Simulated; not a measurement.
**Geometry relaxation, with input and output: FeW₁₃Se₂₈ (part 1 of 3)**

System: FeW₁₃Se₂₈ (defect cell, 42 atoms in the cell).
Method: DFT PBE+D3(BJ), scalar-relativistic, plane waves, PAW, spin-polarised.

The structure derives from a Materials Project entry. It belongs to a series of runs on one base structure; here: Fe on a W site (d), charge +0, atoms relaxed at the host's cell, started again with a moment of 4 μB.

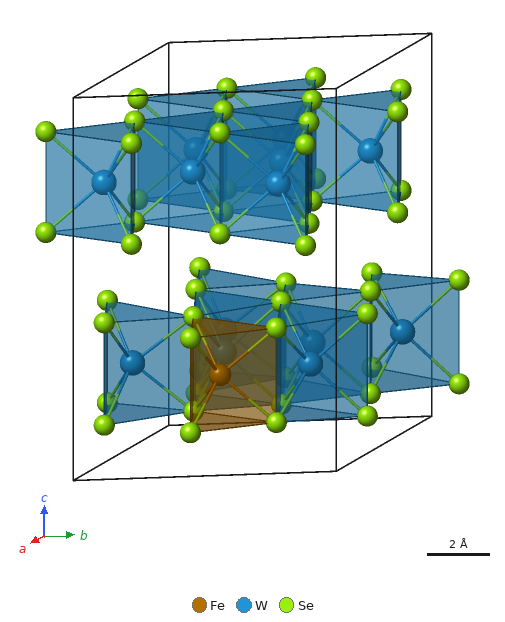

**Figure 1.** The starting structure (polyhedral view of the cell of the calculation, seen slightly off an axis; polyhedra are completed across the faces of the cell). An atom can appear more than once, as a periodic image.

### Input
```yaml
crystal:
  lattice:
    - [1.639520277, -8.5191972597, 0.0]
    - [6.5580811083, 5.6794648397, 0.0]
    - [0.0, 0.0, 12.7928245273]
  atoms:
    - { symbol: Fe, position: [0.9047619048, 0.5238095238, 0.2498384492], spin: 4.0 }
    - { symbol: W, position: [0.4676251967, 0.3802354493, 0.2498358682] }
    - { symbol: W, position: [0.0483359793, 0.2302468902, 0.2498358682] }
    - { symbol: W, position: [0.7561203668, 0.8134381939, 0.2498365507] }
    - { symbol: W, position: [0.3430321129, 0.6724510618, 0.2498365507] }
    - { symbol: W, position: [0.6151332346, 0.0855393157, 0.2498365507] }
    - { symbol: W, position: [0.1983245384, 0.9609462319, 0.2498358682] }
    - { symbol: W, position: [0.6669169032, 0.3334470083, 0.7501635303] }
    - { symbol: W, position: [0.2380952381, 0.1904761905, 0.7501625925] }
    - { symbol: W, position: [0.8096162484, 0.0478526172, 0.7501637486] }
    - { symbol: W, position: [0.5239506545, 0.6189551802, 0.7501637486] }
    - { symbol: W, position: [0.0951244203, 0.4763270378, 0.7501635303] }
    - { symbol: W, position: [0.3807188113, 0.9046207741, 0.7501637486] }
    - { symbol: W, position: [0.9522443908, 0.7616545254, 0.7501635303] }
    - { symbol: Se, position: [0.6743057362, 0.339014396, 0.3732853392] }
    - { symbol: Se, position: [0.2380952381, 0.1904761905, 0.3853002582] }
    - { symbol: Se, position: [0.8105982014, 0.0491640219, 0.3835589876] }
    - { symbol: Se, position: [0.5242801062, 0.6179732271, 0.3835589876] }
    - { symbol: Se, position: [0.0895570325, 0.478148483, 0.3732853392] }
    - { symbol: Se, position: [0.3794074066, 0.9042913224, 0.3835589876] }
    - { symbol: Se, position: [0.9504229455, 0.7542656924, 0.3732853392] }
    - { symbol: Se, position: [0.9047619048, 0.5238095238, 0.8819508523] }
    - { symbol: Se, position: [0.476443467, 0.3807976611, 0.8819076676] }
    - { symbol: Se, position: [0.0477737675, 0.2385029488, 0.8819076676] }
    - { symbol: Se, position: [0.762184295, 0.8097150942, 0.881916802] }
    - { symbol: Se, position: [0.3332450849, 0.6663871336, 0.881916802] }
    - { symbol: Se, position: [0.6188563344, 0.0953263437, 0.881916802] }
    - { symbol: Se, position: [0.1900684797, 0.9521279615, 0.8819076676] }
    - { symbol: Se, position: [0.6743102028, 0.3390162982, 0.1263901871] }
    - { symbol: Se, position: [0.2380952381, 0.1904761905, 0.1143679362] }
    - { symbol: Se, position: [0.8105968769, 0.0491620254, 0.1161118461] }
    - { symbol: Se, position: [0.5242794342, 0.6179745516, 0.1161118461] }
    - { symbol: Se, position: [0.0895551303, 0.4781510475, 0.1263901871] }
    - { symbol: Se, position: [0.3794094031, 0.9042919943, 0.1161118461] }
    - { symbol: Se, position: [0.9504203811, 0.7542612257, 0.1263901871] }
    - { symbol: Se, position: [0.9047619048, 0.5238095238, 0.6183774654] }
    - { symbol: Se, position: [0.4764476278, 0.3808009844, 0.6184199613] }
    - { symbol: Se, position: [0.0477704441, 0.2385037862, 0.6184199613] }
    - { symbol: Se, position: [0.7621836582, 0.8097149579, 0.6184103266] }
    - { symbol: Se, position: [0.3332455855, 0.6663877704, 0.6184103266] }
    - { symbol: Se, position: [0.6188564706, 0.0953258431, 0.6184103266] }
    - { symbol: Se, position: [0.1900676423, 0.9521238008, 0.6184199613] }
  host:
    lattice:
      - [3.2790405541, 0.0, 0.0]
      - [-1.639520277, 2.8397324199, 0.0]
      - [0.0, 0.0, 12.7928245273]
    atoms:
      - { symbol: W, position: [0.6666666667, 0.3333333333, 0.2500158825] }
      - { symbol: W, position: [0.3333333333, 0.6666666667, 0.7499841175] }
      - { symbol: Se, position: [0.3333333333, 0.6666666667, 0.3816757888] }
      - { symbol: Se, position: [0.6666666667, 0.3333333333, 0.8816435852] }
      - { symbol: Se, position: [0.3333333333, 0.6666666667, 0.1183564148] }
      - { symbol: Se, position: [0.6666666667, 0.3333333333, 0.6183242112] }
basis:
  ecutwfc: 420
  xc_grid: 2
kpoints:
  mp_grid: { grid: [2, 2, 2], shift: [0.0, 0.0, 0.0] }
hamiltonian:
  xc: pbe
  dispersion: d3bj
scf:
  occupations: { method: gaussian, width: 0.01 }
output:
  forces: true
  stress: false
  eigenvalues: true
  populations: true
  charged_corrections:
    defect_position: [0.9047619, 0.52380952, 0.25001588]
    epsilon: [[15.759, 0.0, 0.0], [0.0, 15.759, 0.0], [0.0, 0.0, 8.2223]]
  write_density: true
  write_potential: true
  elf: true
  volumetric_format: npy
magnetization:
  spin_polarized: true
relax:
  adjacent_minimum: "off"
  f_tol: 0.025
  max_steps: 45
```

Run as:
```bash
dft run input.yaml --threads 4 --pin off --max-ram 10240MiB --backend cpu --events-out ev --progress --plain --runs-dir out
```

### The program's output
```
Engine: dft, x86_64-unknown-linux-gnu
Pseudopotentials: kind: paw
Pseudopotential: Fe, paw, valence charge 16, recommended cutoff 420 eV (normal), Fe.paw
Pseudopotential: W, paw, valence charge 14, recommended cutoff 420 eV (normal), W.paw
Pseudopotential: Se, paw, valence charge 16, recommended cutoff 420 eV (normal), Se.paw
Functional definition: PBE
  parameter kappa = 0.804
  parameter beta = 0.06672455060314922
  exchange = pbe_x(kappa = kappa, mu = beta*pi^2/3)
  correlation = pbe_c(beta = beta)
Crystal: 42 atoms, lattice volume = 833.851 Å³
Basis set: ecut = 420 eV, 16321 PW (Γ), exchange–correlation on 120×120×180 points (8 copies of the dense FFT grid, shifted against one another)
Bands: 390, of which v1, the nominal top of the filled ones, is band 323 counted from 1 (322 counted from 0)
Symmetry: 3 space group operations
Space group: P3 (ITA 143), of the structure as read, at distance tolerance 9.4e-5 Å
Magnetic group: BNS 143.1 (UNI 1231), of the structure as read, at distance tolerance 9.4e-5 Å
k-points: 4 of 8
Non-local potential: Fe, projectors of the file, l = 0: 3, l = 1: 2, l = 2: 3, l = 3: 1
Non-local potential: W, projectors of the file, l = 0: 3, l = 1: 2, l = 2: 2, l = 3: 1
Non-local potential: Se, projectors of the file, l = 0: 2, l = 1: 2, l = 2: 3, l = 3: 1
PAW form: soft (Blöchl's): semilocal exchange-correlation on the pseudo side does not see the compensation charge
PAW one-centre angular grid: Fe, 590 points (default); XC on 64 Gauss nodes
PAW one-centre angular grid: W, 590 points (default); XC on 64 Gauss nodes
PAW one-centre angular grid: Se, 590 points (default); XC on 64 Gauss nodes
Initial density: superposition of atomic densities (chi_scale 0.1, normalization cell, long waves kept (reshape's long-wave potential 0.44 eV rms))
Starting moments: Σ|m| = 4 μB on 1 of 42 sites
Initial wavefunctions: pseudopotential atomic-orbital guess
Functional: x = pbe(κ = 0.804, μ = 0.2195149727645171), c = pbe(β = 0.06672455060314922)
SCF iter   1: F=—  HF=-292660.898515 eV  |F-HF|=—  |Δ(HF+E_count)|=         —  Δρ=3.97e-2 (↑2.40e-2 ↓3.97e-2)  dr2=8.26e1  dr2_m=9.02e-1  M=4.154 μB ∫|m|=4.320 μB  β_m=0.30  ethr=3.10e-3  ⟨swp⟩=6.0  Hψ=10654  notcnv=0  defer=144
Mixer restart at iter 1: flushing history
preconditioner: auto → Kerker (q_TF=auto, 2.615 Å⁻¹)  [metal: Δε(μ)=0.006 eV  Ē_g=8.981 eV  σ=0.010 eV  W_gap=0.30  n_scr=262 (ndim 8)  ℏωp=20.5 eV  f_vac=0.016  D(μ)=69.82/eV (n_scr^D=866)]
spin=Collinear: Kerker preconditioning applied to the charge; magnetization (m = ρ↑ − ρ↓) channel mixes plain (no charge-response kernel on spin).
SCF iter   2: F=—  HF=-292660.523543 eV  |F-HF|=—  |Δ(HF+E_count)|=   3.75e-1  Δρ=2.13e-2 (↑1.42e-2 ↓2.13e-2)  dr2=3.23e1  dr2_m=6.45e-1  M=2.852 μB ∫|m|=3.876 μB  β_m=0.42  ethr=3.10e-3  ⟨swp⟩=3.1  Hψ=6257  notcnv=0  defer=483
SCF iter   3: F=—  HF=-292658.891260 eV  |F-HF|=—  |Δ(HF+E_count)|=    1.63e0  Δρ=1.46e-2 (↑1.01e-2 ↓1.46e-2)  dr2=1.37e1  dr2_m=6.05e-1  M=2.500 μB ∫|m|=3.305 μB  β_m=0.35  ethr=3.10e-3  ⟨swp⟩=2.1  Hψ=3694  notcnv=0  defer=487
SCF iter   4: F=—  HF=-292657.423210 eV  |F-HF|=—  |Δ(HF+E_count)|=    1.47e0  Δρ=1.37e-2 (↑1.37e-2 ↓4.30e-3)  dr2=3.51e0  dr2_m=3.28e-1  M=2.000 μB ∫|m|=2.982 μB  β_m=0.56  ethr=2.12e-3  ⟨swp⟩=3.0  Hψ=3859  notcnv=0  defer=493
SCF iter   5: F=—  HF=-292657.184143 eV  |F-HF|=—  |Δ(HF+E_count)|=   2.39e-1  Δρ=3.63e-3 (↑3.63e-3 ↓3.14e-3)  dr2=7.69e-1  dr2_m=5.84e-3  M=2.000 μB ∫|m|=2.576 μB  β_m=0.69  ethr=5.43e-4  ⟨swp⟩=3.0  Hψ=6147  notcnv=0  defer=489
SCF iter   6: F=—  HF=-292657.307805 eV  |F-HF|=—  |Δ(HF+E_count)|=   1.24e-1  Δρ=1.71e-3 (↑1.71e-3 ↓1.26e-3)  dr2=4.12e-1  dr2_m=2.27e-3  M=2.000 μB ∫|m|=2.540 μB  β_m=0.79  ethr=1.19e-4  ⟨swp⟩=3.2  Hψ=3988  notcnv=0  defer=486
SCF iter   7: F=—  HF=-292657.275735 eV  |F-HF|=—  |Δ(HF+E_count)|=         —  Δρ=1.65e-3 (↑9.94e-4 ↓1.65e-3)  dr2=2.21e-1  dr2_m=1.32e-3  M=2.000 μB ∫|m|=2.452 μB  β_m=0.79  ethr=6.38e-5  ⟨swp⟩=3.9  Hψ=5838  notcnv=0  defer=484
SCF iter   8: F=—  HF=-292657.269580 eV  |F-HF|=—  |Δ(HF+E_count)|=   6.15e-3  Δρ=1.01e-3 (↑1.01e-3 ↓8.01e-4)  dr2=1.37e-1  dr2_m=5.37e-4  M=2.000 μB ∫|m|=2.425 μB  β_m=0.87  ethr=3.42e-5  ⟨swp⟩=3.0  Hψ=3509  notcnv=0  defer=482
preconditioner: auto → Resta (q_TF=auto, 2.615 Å⁻¹)  ε∞=6.4  [insulator: Δε(μ)=0.092 eV  Ē_g=8.789 eV  σ=0.010 eV  W_gap=1.00  n_scr=262 (ndim 8)  ℏωp=20.5 eV  f_vac=0.033  D(μ)=0.00/eV (n_scr^D=0)  ε∞_Penn≈6.4]
spin=Collinear: Resta preconditioning applied to the charge; magnetization (m = ρ↑ − ρ↓) channel mixes plain (no charge-response kernel on spin).
SCF iter   9: F=—  HF=-292657.254589 eV  |F-HF|=—  |Δ(HF+E_count)|=   1.50e-2  Δρ=6.38e-4 (↑6.38e-4 ↓3.59e-4)  dr2=4.13e-2  dr2_m=3.88e-4  M=2.000 μB ∫|m|=2.423 μB  β_m=0.94  ethr=2.11e-5  ⟨swp⟩=3.0  Hψ=5903  notcnv=0  defer=487
SCF iter  10: F=—  HF=-292657.249671 eV  |F-HF|=—  |Δ(HF+E_count)|=   4.92e-3  Δρ=4.08e-4 (↑4.08e-4 ↓3.00e-4)  dr2=1.45e-2  dr2_m=6.15e-5  M=2.000 μB ∫|m|=2.416 μB  β_m=0.91  ethr=6.40e-6  ⟨swp⟩=2.0  Hψ=3654  notcnv=0  defer=487
SCF iter  11: F=—  HF=-292657.248148 eV  |F-HF|=—  |Δ(HF+E_count)|=   1.52e-3  Δρ=2.54e-4 (↑2.54e-4 ↓2.47e-4)  dr2=6.60e-3  dr2_m=1.56e-5  M=2.000 μB ∫|m|=2.410 μB  β_m=0.78  ethr=2.25e-6  ⟨swp⟩=2.0  Hψ=5578  notcnv=0  defer=487
SCF iter  12: F=—  HF=-292657.247497 eV  |F-HF|=—  |Δ(HF+E_count)|=   6.51e-4  Δρ=1.26e-4 (↑5.18e-5 ↓1.26e-4)  dr2=2.69e-4  dr2_m=2.96e-5  M=2.000 μB ∫|m|=2.408 μB  β_m=0.81  ethr=1.02e-6  ⟨swp⟩=2.0  Hψ=4039  notcnv=0  defer=487
SCF iter  13: F=—  HF=-292657.247571 eV  |F-HF|=—  |Δ(HF+E_count)|=   7.35e-5  Δρ=3.82e-5 (↑3.82e-5 ↓3.18e-5)  dr2=6.28e-5  dr2_m=1.89e-6  M=2.000 μB ∫|m|=2.407 μB  β_m=0.84  ethr=4.16e-8  ⟨swp⟩=2.0  Hψ=5699  notcnv=0  defer=487
SCF iter  14: F=—  HF=-292657.247587 eV  |F-HF|=—  |Δ(HF+E_count)|=   1.60e-5  Δρ=2.09e-5 (↑2.09e-5 ↓2.03e-5)  dr2=4.80e-5  dr2_m=1.41e-7  M=2.000 μB ∫|m|=2.406 μB  β_m=0.71  ethr=9.72e-9  ⟨swp⟩=2.0  Hψ=5705  notcnv=0  defer=487
SCF iter  15: F=—  HF=-292657.247585 eV  |F-HF|=—  |Δ(HF+E_count)|=   1.74e-6  Δρ=1.18e-5 (↑1.03e-5 ↓1.18e-5)  dr2=6.92e-6  dr2_m=4.32e-8  M=2.000 μB ∫|m|=2.406 μB  β_m=0.71  ethr=7.44e-9  ⟨swp⟩=2.0  Hψ=3829  notcnv=0  defer=487
SCF iter  16: F=-292657.247575 eV  HF=-292657.247587 eV  |F-HF|=1.21e-5  |Δ(HF+E_count)|=   1.82e-6  Δρ=2.30e-5 (↑9.63e-6 ↓2.30e-5)  dr2=1.33e-5  dr2_m=3.99e-7  M=2.000 μB ∫|m|=2.406 μB  ethr=1.07e-9  ⟨swp⟩=14.4  Hψ=28091  notcnv=0
SCF 1 converged in 16 iterations: F = -292657.247575 eV  dr2 = 1.33e-5
  greatest PAW one-centre occupation: 1.001 electrons in one spin orbital (limit 2), on the Fe atom at site 0 (counted from 0), in its partial waves of l = 1
relax step   1: F+E_penalty+E_count = -292657.24757476 eV  Δ(F+E_penalty+E_count) = +0.000e0 eV  max|allowed force component| = 1.530e-2 eV/Å  Δτ_max = 0.0000 Å  (16 SCF iters, dr2 threshold 1.56e-5 eV, accepted)
Initial density: handed on by an earlier stage of this run
Starting moments: Σ|m| = 4 μB on 1 of 42 sites; this step starts from the density that it was given
Initial wavefunctions: those handed on with the density
iter 1 solved again at ethr=1.94e-10 eV; its pass at ethr=3.10e-3 eV (dr2=1.25e-6 eV) is discarded
SCF iter   1: F=—  HF=-292657.247586 eV  |F-HF|=—  |Δ(HF+E_count)|=         —  Δρ=4.17e-6 (↑3.95e-6 ↓4.17e-6)  dr2=1.25e-6  dr2_m=6.80e-9  M=2.000 μB ∫|m|=2.406 μB  β_m=0.65  ethr=1.94e-10  ⟨swp⟩=1.0  Hψ=7248  notcnv=0
preconditioner: auto → Resta (q_TF=auto, 2.615 Å⁻¹)  ε∞=6.5  [insulator: Δε(μ)=0.055 eV  Ē_g=8.775 eV  σ=0.010 eV  W_gap=1.00  n_scr=262 (ndim 8)  ℏωp=20.5 eV  f_vac=0.034  D(μ)=0.01/eV (n_scr^D=0)  ε∞_Penn≈6.5]
spin=Collinear: Resta preconditioning applied to the charge; magnetization (m = ρ↑ − ρ↓) channel mixes plain (no charge-response kernel on spin).
SCF iter   2: F=—  HF=-292657.247587 eV  |F-HF|=—  |Δ(HF+E_count)|=   3.04e-7  Δρ=3.33e-6 (↑3.33e-6 ↓3.30e-6)  dr2=1.06e-6  dr2_m=3.85e-9  M=2.000 μB ∫|m|=2.406 μB  β_m=0.38  ethr=1.94e-10  ⟨swp⟩=2.0  Hψ=3908  notcnv=0
SCF iter   3: F=—  HF=-292657.247586 eV  |F-HF|=—  |Δ(HF+E_count)|=   7.03e-8  Δρ=1.96e-6 (↑1.63e-6 ↓1.96e-6)  dr2=1.45e-7  dr2_m=4.71e-9  M=2.000 μB ∫|m|=2.406 μB  β_m=0.69  ethr=1.64e-10  ⟨swp⟩=2.0  Hψ=3231  notcnv=0
SCF iter   4: F=—  HF=-292657.247587 eV  |F-HF|=—  |Δ(HF+E_count)|=   2.31e-7  Δρ=1.20e-6 (↑1.20e-6 ↓1.04e-6)  dr2=4.60e-8  dr2_m=5.35e-9  M=2.000 μB ∫|m|=2.406 μB  β_m=0.66  ethr=2.24e-11  ⟨swp⟩=2.6  Hψ=5714  notcnv=0
SCF iter   5: F=—  HF=-292657.247587 eV  |F-HF|=—  |Δ(HF+E_count)|=   6.17e-9  Δρ=6.61e-7 (↑6.61e-7 ↓4.09e-7)  dr2=3.46e-9  dr2_m=1.51e-9  M=2.000 μB ∫|m|=2.406 μB  β_m=0.83  ethr=7.13e-12  ⟨swp⟩=2.0  Hψ=3964  notcnv=0
SCF iter   6: F=—  HF=-292657.247587 eV  |F-HF|=—  |Δ(HF+E_count)|=   9.20e-9  Δρ=2.07e-6 (↑8.50e-7 ↓2.07e-6)  dr2=1.03e-7  dr2_m=3.11e-9  M=2.000 μB ∫|m|=2.406 μB  β_m=0.76  ethr=1.00e-12  ⟨swp⟩=2.0  Hψ=5705  notcnv=0
SCF iter   7: F=-292657.247587 eV  HF=-292657.247587 eV  |F-HF|=4.84e-8  |Δ(HF+E_count)|=   2.39e-9  Δρ=1.48e-6 (↑5.77e-7 ↓1.48e-6)  dr2=5.10e-8  dr2_m=1.66e-9  M=2.000 μB ∫|m|=2.406 μB  ethr=1.00e-12  ⟨swp⟩=5.9  Hψ=16903  notcnv=0
SCF 2 converged in 7 iterations: F = -292657.247587 eV  dr2 = 5.10e-8
relax step   2: F+E_penalty+E_count = -292657.24758664 eV  Δ(F+E_penalty+E_count) = -1.188e-5 eV  max|allowed force component| = 1.540e-2 eV/Å  Δτ_max = 0.0000 Å  (7 SCF iters, accepted)
```

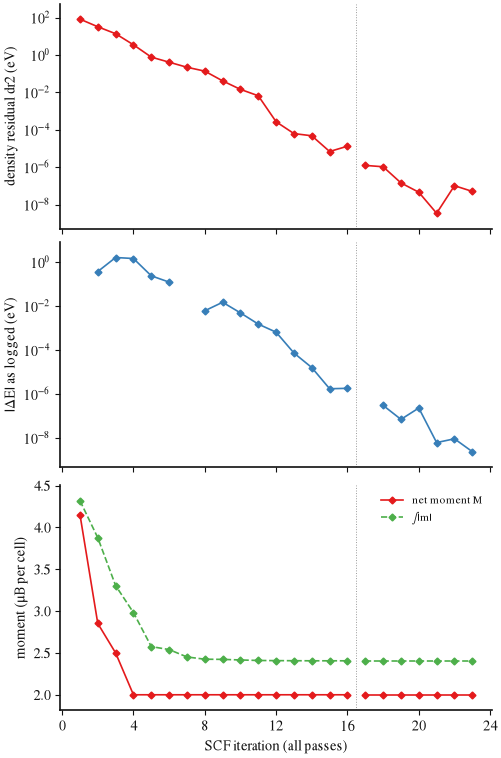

**Figure 2.** Convergence of the self-consistent field: density residual dr2, size of the energy change and magnetic moment against the SCF iteration. The dotted lines part the SCF passes of the relaxation: geometry steps, rejected trials and re-solves on a re-selected basis. The passes take 16 and 7 iterations. The net moment goes from 4.2 to 2.0 μB per cell.

```
SCF converged after 7 iterations
Magnetization: 2.0000 μB (324.0000 up, 322.0000 down)
Absolute magnetization: 2.4074 μB (∫|ρ↑−ρ↓|, with the PAW one-centre terms)
Spin contamination: 0.1643 ħ² per cell (⟨S²⟩ above its minimum at these occupations)
Per-site moments (μB) at R_I (Å): [(1.471051668412406, 0.9982294564323693), (0.05592362062562845, 1.0435865453234492), (0.05592362062562835, 1.0435865453234492), (0.05789213093202414, 1.04073508542454), (0.05789213093202409, 1.0407350854245399), (0.057892130932024284, 1.0407350854245405), (0.05592362062562814, 1.0435865453234492), (0.0010400140646993502, 1.0450667650389043), (0.003016212874728973, 1.0458617574854547), (0.0014801732689552133, 1.0458055541926654), (0.0014801732689554226, 1.0458055541926654), (0.001040014064698726, 1.0450667650389043), (0.0014801732689551591, 1.0458055541926652), (0.0010400140646988692, 1.0450667650389038), (4.763912696025907e-5, 0.9982343403516329), (0.000706282290876766, 1.0435865453234492), (-0.004160561290181853, 1.04073508542454), (-0.004160561290181617, 1.0407350854245399), (4.763912695974315e-5, 0.9982343403516316), (-0.0041605612901817685, 1.0407350854245405), (4.763912696006302e-5, 0.9982343403516327), (0.000769923921762245, 1.0451648537316476), (-0.000467768018125647, 1.04507387199168), (-0.00046776801812560385, 1.0450738719916801), (-0.0006780379085149042, 1.0452639967218627), (-0.0006780379085150022, 1.0452639967218622), (-0.0006780379085150293, 1.0452639967218624), (-0.0004677680181258558, 1.0450738719916794), (0.00010901869390414457, 0.9982294564323702), (0.0006849152660891607, 1.0435993488332003), (-0.004170918937260667, 1.0407391104437589), (-0.0041709189372606025, 1.0407391104437589), (0.00010901869390409803, 0.9982294564323693), (-0.004170918937260474, 1.0407391104437598), (0.00010901869390387439, 0.99822945643237), (0.0007630546338815624, 1.0451604396709626), (-0.00045756604239766824, 1.0450667650389043), (-0.00045756604239789896, 1.0450667650389043), (-0.0006655614366116271, 1.0452651895718248), (-0.0006655614366118359, 1.0452651895718246), (-0.0006655614366117278, 1.0452651895718248), (-0.0004575660423980294, 1.0450667650389038)]
Free energy (F): -292657.247587 eV
Harris-Foulkes:  -292657.247587 eV  (|F-HF|=4.84e-8)
Internal energy: -292657.247586 eV  (E = F + TS)
E sigma→0 (E₀):  -292657.247586 eV
Entropy (-TS):   -0.000001 eV (-0.000 meV/atom)
Fermi energy:    13.538579 eV
--- Per-component energies (eV) ---
  E_band       = -11762.592732
  E_kinetic    = 9557.921776
  E_local      = -80423.268398  (includes V_loc(G=0)·N_el)
  E_nonlocal   = -16438.836909
  E_hartree    = 38688.703672
  E_xc         = -6523.580961
  E_vxc        = -6029.846809  (∫ρ·V_xc dr)
  E_paw        = -166202.002999  (= ΣΔE_a)
  E_vpaw       = 4194.059894  (= ΣTr[D̂ρ^β])
  E_aug_tail   = -0.016582  (compensation charges beyond the density's cutoff)
  E_ewald      = -71296.602959
  E_disp       = -19.564225  (pairwise vdW)
  E_smearing   = -0.000001  (= −TS)
  E_closure    = 0.000000  (closes the sum)
  Σ components = -292657.247587   (vs F -292657.247587, Δ=0.00e0)
```

Run time: the PBE+D3(BJ) relaxation behind this (42 atoms in its input) needed 1.8 min (wall time) on 4 threads of Intel Xeon 6975P-C (Granite Rapids), with a peak memory of 5.9 GiB. The machine was shared with other jobs. The program was a development build.
